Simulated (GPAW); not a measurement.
# Dielectric function and optical constants of SnO (Romarchite), part 2 of 2

Aim: the dielectric function of SnO (Romarchite), and the optical constants that follow from it.

GPAW 26.7.0; DFT, PBE, plane-wave PAW (GPAW data sets), scalar-relativistic, RPA, optical limit.

So far. Step 2 (Ground state): The gap, 0.05 eV, is so small that the occupations stay smeared, and the carriers that the smearing makes get a Drude term.

### 4. Dielectric function, RPA

Local fields let the induced charge screen the field inside the cell, which as a rule lowers ε, most along directions where the density is uneven.

This step: DFT, PBE, plane-wave PAW (GPAW data sets), scalar-relativistic, RPA, optical limit (GPAW 26.7.0).

Input file df.py:

```python
from gpaw.response.df import DielectricFunction

df = DielectricFunction('full.gpw', frequencies={'type': 'nonlinear', 'domega0': 0.03, 'omega2': 8},
                        ecut=60,
                        eta=0.1,
                        nbands=54,
                        rate=0.1,
                        txt='df.txt')
for direction in ['x', 'z']:
    df.get_dielectric_function(xc='RPA', direction=direction, filename=f'df_{direction}.csv')
```

The run is started by

```
> OMP_NUM_THREADS=1 python df.py
```

Numbers of over 12 decimals in the logs are rounded to 6 here.

The program printed:

```text
Using integrator: PointIntegrator
NonLinearFrequencyDescriptor(from 0.000 to 53.918 eV, 475 points)
Nonperiodic BCs:  [False False False]
Using integrator: PointIntegrator
NonLinearFrequencyDescriptor(from 0.000 to 53.918 eV, 475 points)
Nonperiodic BCs:  [False False False]
Using integrator: PointIntegrator

Calculating chi0 body with:
    Ground state adapter containing:
    Number of spins: 1
    Number of kpoints: 448
    Number of irreducible kpoints: 60
    Number of completely occupied states: 19
    Number of partially occupied states: 22

    Linear response parametrization:
    q_c: [0.0, 0.0, 0.0]
    Number of frequency points: 475
    Planewave cutoff: 60.0
    Number of bands: 54
    Number of planewaves: 83
    Broadening (eta): 0.1

Integrating chi0 body.

Symmetries of q_c:
    Direct symmetries (Uq -> q): 8
    Indirect symmetries (TUq -> q): 8
In total 16 allowed symmetries.

60 groups of equivalent kpoints. 86.607143% reduction.

Integral kind: spectral function

Calculating chi0 optical extensions with:
    Ground state adapter containing:
    Number of spins: 1
    Number of kpoints: 448
    Number of irreducible kpoints: 60
    Number of completely occupied states: 19
    Number of partially occupied states: 22

    Linear response parametrization:
    Number of frequency points: 475
    Planewave cutoff: 60.0
    Number of bands: 54
    Number of planewaves: 83
    Broadening (eta): 0.1
Integrating chi0 head and wings.

Symmetries of q_c:
    Direct symmetries (Uq -> q): 8
    Indirect symmetries (TUq -> q): 8
In total 16 allowed symmetries.

60 groups of equivalent kpoints. 86.607143% reduction.

Integral kind: spectral function wings

Calculating drude chi0 with:
    Number of frequency points:475
    Plasma frequency decay rate: 0.1 eV

    Ground state adapter containing:
    Number of spins: 1
    Number of kpoints: 448
    Number of irreducible kpoints: 60
    Number of completely occupied states: 19
    Number of partially occupied states: 22

Symmetries of q_c:
    Direct symmetries (Uq -> q): 8
    Indirect symmetries (TUq -> q): 8
In total 16 allowed symmetries.

60 groups of equivalent kpoints. 86.607143% reduction.

Integral kind: intraband
Plasma frequency:
[[0.29-0.j 0.  +0.j 0.  +0.j]
 [0.  +0.j 0.29-0.j 0.  +0.j]
 [0.  +0.j 0.  +0.j 0.42-0.j]]
```

The job ended after 21 s (1 thread of Arm Neoverse V1, shared host; peak memory 0.39 GiB).

Some rows of df_x.csv (energy; Re and Im without local fields; Re and Im with them):

```text
0.000000, 17.274200, -0.000000, 16.307054, -0.000000
0.555532, 8.657133, 0.162283, 7.653261, 0.148414
1.143969, 9.546389, 0.197029, 8.398127, 0.158037
1.768324, 11.710048, 0.731192, 10.100122, 0.571622
2.431988, 14.818686, 4.835942, 12.335312, 3.507075
3.138794, 5.090121, 15.283561, 6.982573, 12.297020
3.893091, 1.304153, 7.303062, 2.066283, 6.711570
4.699832, 2.309950, 10.139648, 4.186379, 9.399424
5.564682, -0.057563, 5.388903, 0.191943, 5.782851
6.494155, 1.236956, 3.193521, 1.113455, 3.133779
7.495775, 1.014740, 3.435281, 0.771644, 3.104377
8.578281, -0.534771, 3.729102, -0.138047, 3.352726
9.751884, 0.048321, 2.390973, 0.139251, 2.158233
11.028587, -0.686661, 2.640475, -0.185295, 2.533375
12.422601, -0.118107, 1.183304, -0.047868, 1.205809
13.950874, 0.398623, 0.862576, 0.399167, 0.803039
15.633783, 0.419442, 1.928936, 0.686701, 1.740111
17.496047, 0.083450, 0.778687, 0.183087, 0.794761
19.567954, 0.227259, 0.583797, 0.295610, 0.613264
```

The Im ε has structure finer than the step of the table below, so its rows give means over 1 eV, whole bins alone (the curve runs from 0.305 to 21.9 eV). Peaks (eV: height): E ∥ x 3.1: 12.4, 3.8: 9.52, 4.4: 9.04, 4.8: 11.1, 6.7: 4.15; E ∥ z 2.9: 6.00, 4.0: 12.1, 4.3: 10.5, 4.9: 14.9, 6.8: 6.40.

Sum at mesh points, not converged in k. The Im ε by photon energy; means over each step:

| photon energy (eV) | E ∥ x | E ∥ z |
| --- | --- | --- |
| 1 | 0.160 | 0.145 |
| 2 | 1.68 | 0.963 |
| 3 | 8.88 | 3.93 |
| 4 | 7.93 | 8.76 |
| 5 | 7.69 | 9.77 |
| 6 | 4.20 | 4.96 |
| 7 | 3.41 | 5.05 |
| 8 | 3.39 | 2.17 |
| 9 | 2.96 | 1.82 |
| 10 | 2.34 | 1.57 |
| 11 | 2.22 | 1.48 |
| 12 | 1.28 | 1.17 |
| 13 | 0.945 | 0.847 |
| 14 | 0.851 | 0.698 |
| 15 | 1.00 | 1.16 |
| 16 | 1.45 | 0.759 |
| 17 | 0.889 | 0.595 |
| 18 | 0.749 | 0.441 |
| 19 | 0.698 | 0.288 |
| 20 | 0.576 | 0.313 |
| 21 | 0.530 | 0.280 |

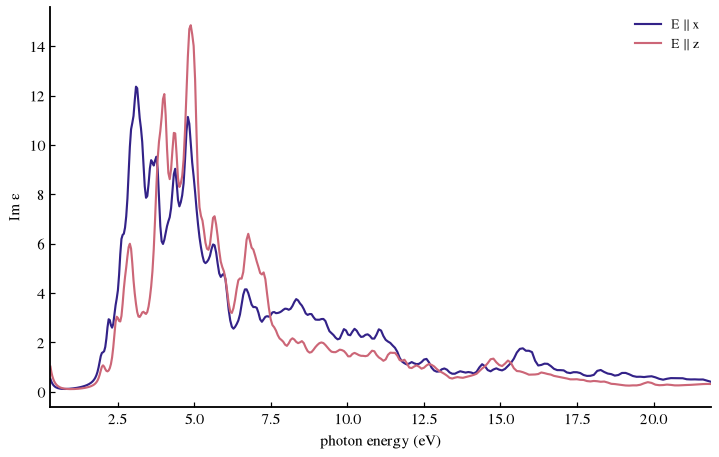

Im ε, plotted against photon energy.

Values under 1 per cm are given as 1; sum at mesh points, not converged in k. Absorption coefficient against photon energy:

| photon energy (eV) | E ∥ x (1/cm) | E ∥ z (1/cm) |
| --- | --- | --- |
| 2 | 48849 | 35791 |
| 4 | 5.3e5 | 7.3e5 |
| 6 | 1.0e6 | 1.1e6 |
| 8 | 9.5e5 | 1.0e6 |
| 10 | 1.1e6 | 9.4e5 |
| 12 | 1.0e6 | 9.7e5 |
| 14 | 7.0e5 | 5.3e5 |
| 16 | 1.5e6 | 8.1e5 |
| 18 | 8.0e5 | 5.8e5 |
| 20 | 8.9e5 | 4.2e5 |

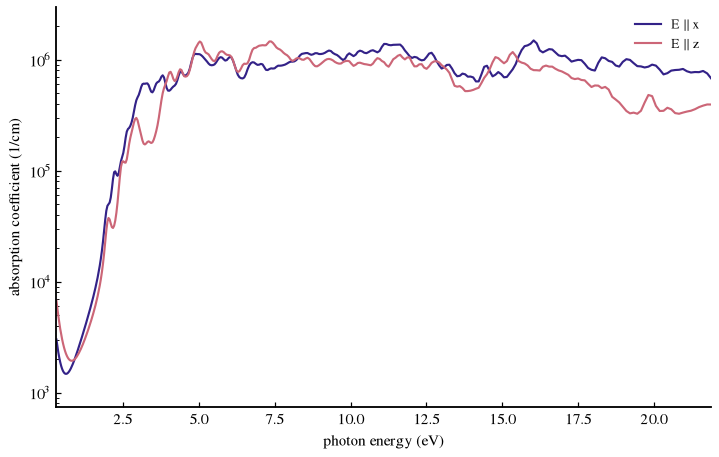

Absorption coefficient, plotted against photon energy.

The Im ε, E ∥ x has structure finer than the step of the table below, so its rows give means over 1 eV, whole bins alone (the curve runs from 0.305 to 21.9 eV). Peaks (eV: height): without local fields 3.1: 16.0, 4.3: 10.0, 4.7: 10.9, 8.3: 4.43; with local fields 3.1: 12.4, 3.8: 9.52, 4.4: 9.04, 4.8: 11.1, 6.7: 4.15.

Sum at mesh points, not converged in k. Im ε, E ∥ x against photon energy; means over each step:

| photon energy (eV) | without local fields | with local fields |
| --- | --- | --- |
| 1 | 0.194 | 0.160 |
| 2 | 2.22 | 1.68 |
| 3 | 11.7 | 8.88 |
| 4 | 9.08 | 7.93 |
| 5 | 7.22 | 7.69 |
| 6 | 3.96 | 4.20 |
| 7 | 3.51 | 3.41 |
| 8 | 3.91 | 3.39 |
| 9 | 3.18 | 2.96 |
| 10 | 2.53 | 2.34 |
| 11 | 2.22 | 2.22 |
| 12 | 1.18 | 1.28 |
| 13 | 0.918 | 0.945 |
| 14 | 0.922 | 0.851 |
| 15 | 1.13 | 1.00 |
| 16 | 1.49 | 1.45 |
| 17 | 0.868 | 0.889 |
| 18 | 0.745 | 0.749 |
| 19 | 0.664 | 0.698 |
| 20 | 0.543 | 0.576 |
| 21 | 0.496 | 0.530 |

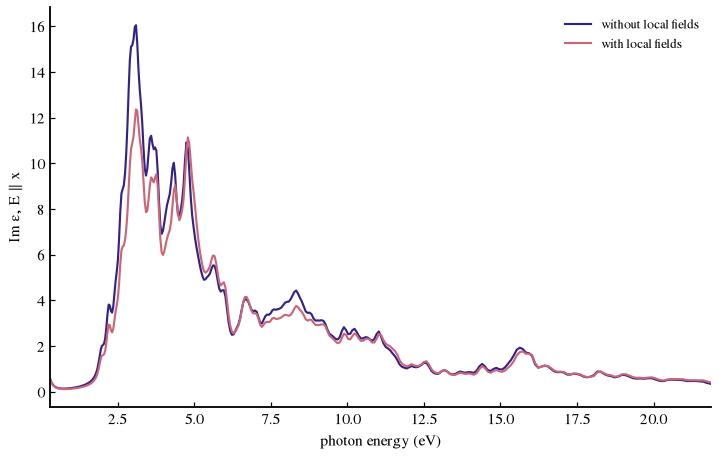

Im ε, E ∥ x, plotted against photon energy.

The loss function −Im 1/ε at q → 0 has structure finer than the step of the table below, so its rows give means over 2 eV, whole bins alone (the curve runs from 0.305 to 21.9 eV). Peaks (eV: height): E ∥ x 13.4: 1.32, 14.6: 0.937, 17.7: 1.37, 18.7: 1.29, 20.2: 1.47; E ∥ z 13.3: 1.72, 15.9: 1.33, 17.2: 1.55, 19.9: 0.828.

Sum at mesh points, not converged in k. Loss function −Im 1/ε at q → 0 against energy loss; means over each step:

| energy loss (eV) | E ∥ x | E ∥ z |
| --- | --- | --- |
| 2 | 0.0155 | 0.0168 |
| 4 | 0.0940 | 0.0587 |
| 6 | 0.230 | 0.177 |
| 8 | 0.301 | 0.357 |
| 10 | 0.413 | 0.611 |
| 12 | 0.702 | 0.851 |
| 14 | 0.971 | 0.989 |
| 16 | 0.744 | 1.17 |
| 18 | 1.19 | 1.37 |
| 20 | 1.30 | 0.634 |

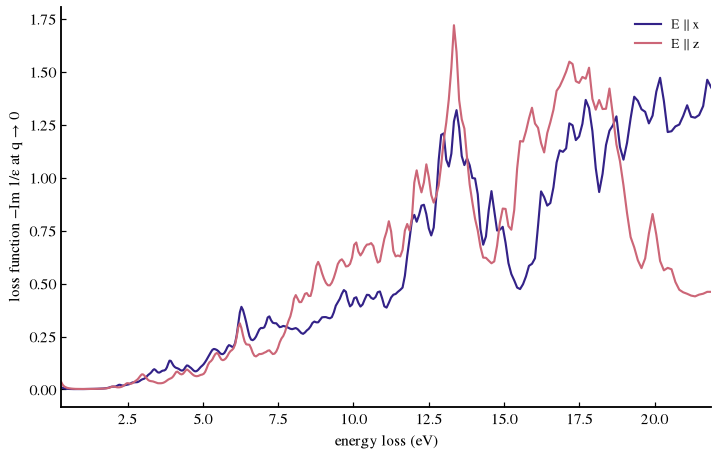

Loss function −Im 1/ε at q → 0, plotted against energy loss.

The reflectivity at normal incidence has structure finer than the step of the table below, so its rows give means over 1 eV, whole bins alone (the curve runs from 0.305 to 21.9 eV). Peaks (eV: height): E ∥ x 3.1: 40.0, 3.8: 36.4, 4.9: 43.0, 6.1: 38.5, 9.3: 27.6, 11.7: 35.1, 12.8: 26.8; E ∥ z 2.8: 30.3, 4.0: 39.6, 5.1: 53.0, 5.8: 41.9, 7.4: 49.6, 11.9: 24.2, 15.4: 17.3.

Sum at mesh points, not converged in k. Table of reflectivity at normal incidence by photon energy; means over each step:

| photon energy (eV) | E ∥ x (%) | E ∥ z (%) |
| --- | --- | --- |
| 1 | 23.4 | 20.2 |
| 2 | 28.8 | 24.8 |
| 3 | 36.3 | 27.2 |
| 4 | 32.2 | 35.5 |
| 5 | 37.4 | 42.4 |
| 6 | 31.1 | 34.1 |
| 7 | 22.9 | 38.2 |
| 8 | 22.0 | 36.9 |
| 9 | 25.6 | 25.0 |
| 10 | 21.9 | 20.4 |
| 11 | 25.4 | 17.8 |
| 12 | 26.4 | 19.8 |
| 13 | 19.2 | 16.7 |
| 14 | 8.34 | 5.59 |
| 15 | 6.54 | 11.6 |
| 16 | 15.7 | 11.8 |
| 17 | 14.9 | 10.6 |
| 18 | 10.3 | 7.42 |
| 19 | 10.1 | 4.13 |
| 20 | 8.65 | 2.28 |
| 21 | 7.26 | 1.32 |

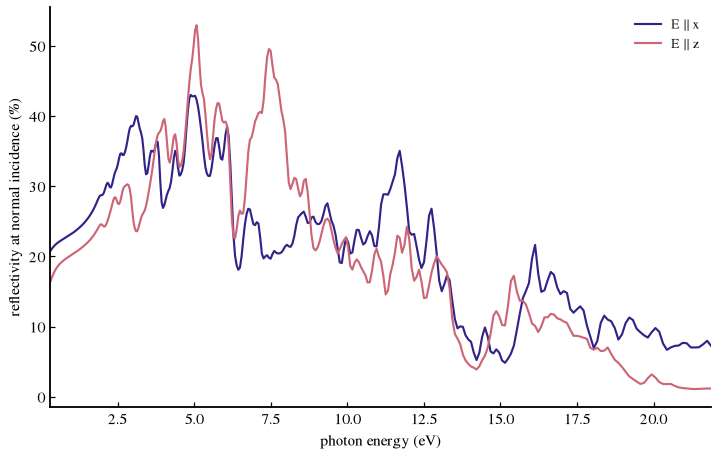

Reflectivity at normal incidence, plotted against photon energy.

Optical constants at common wavelengths, from n + ik = √ε:

| wavelength (nm) | n x | k x | R (%) x | 1/α x | n z | k z | R (%) z | 1/α z |
| --- | --- | --- | --- | --- | --- | --- | --- | --- |
| 1064 | 2.90 | 0.028 | 23.8 | 3.0 µm | 2.67 | 0.023 | 20.7 | 3.7 µm |
| 800 | 3.04 | 0.050 | 25.6 | 1.3 µm | 2.78 | 0.035 | 22.1 | 1.8 µm |
| 532 | 3.42 | 0.387 | 30.5 | 109 nm | 3.19 | 0.239 | 27.6 | 177 nm |
| 405 | 3.51 | 1.690 | 39.5 | 19 nm | 2.69 | 0.734 | 24.0 | 44 nm |
| 365 | 2.61 | 1.566 | 32.6 | 19 nm | 3.04 | 0.522 | 26.8 | 56 nm |
| 308 | 2.39 | 1.288 | 27.3 | 19 nm | 3.20 | 1.882 | 39.6 | 13 nm |
| 193 | 1.36 | 1.043 | 18.3 | 15 nm | 1.64 | 1.342 | 25.2 | 11 nm |

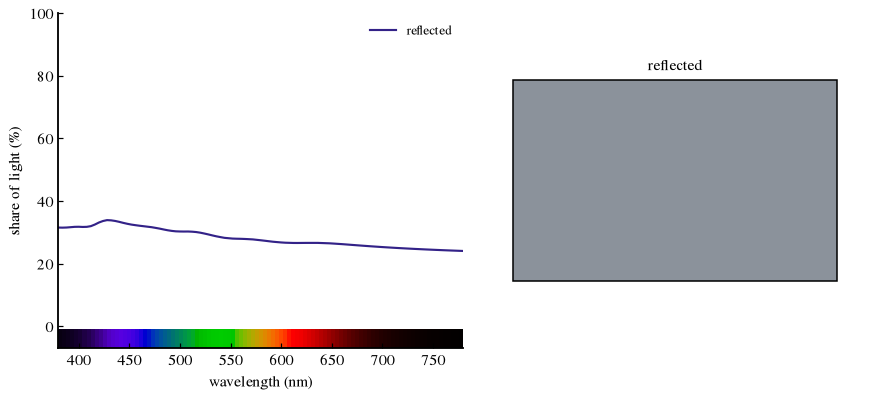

Light reflected across the visible range, with the colour that it makes of daylight (sRGB).

In reflection the computed colour is grey: x = 0.297, y = 0.314, luminous reflectivity 28 %.

### 5. Summary of results

In words: At this level (PBE, RPA) SnO is a semimetal or has a tiny gap, with few carriers whose number hangs on mesh and smearing,. The mesh is too coarse to trust the carriers' weight, the reflectivity or the colour to better than tens of per cent. In reflection the computed colour is grey: x = 0.297, y = 0.314, luminous reflectivity 28 %. The carriers' damping of 0.1 eV is typed, not computed; it shapes the response at the lowest energies. Spin-orbit coupling is left out although heavy atoms are present. The gap is so small that the smearing puts carriers across it; at a true gap they would be absent, and excitons are missing too. In this version of GPAW the matrix elements of the optical limit are incomplete, which can lower ε − 1 by up to a tenth where first-row anions or d states rule, and shift it by more in d metals. GPAW's carrier term has the form −ωp²/(ω + i·rate)², which damps like twice the rate and fails at low energy, so the curves leave the lowest energies out. The sum runs over mesh points 0.21 Å⁻¹ apart with no interpolation, so peaks are partly noise of the mesh, and the Drude plasma energy, a sum over the Fermi surface, isn't converged.

[Machine, clock and banner lines and Python warnings are left out of the logs.]

[Logs are printed without paths, hosts, clocks, repeated set-up lines and the standing remarks that a program may print on its own settings, such as how far it seeks lower states.]

[Hosts, paths, dates, database ids (printed as entryN), source tags and the programs' standing remarks are cut or masked in the printed files.]
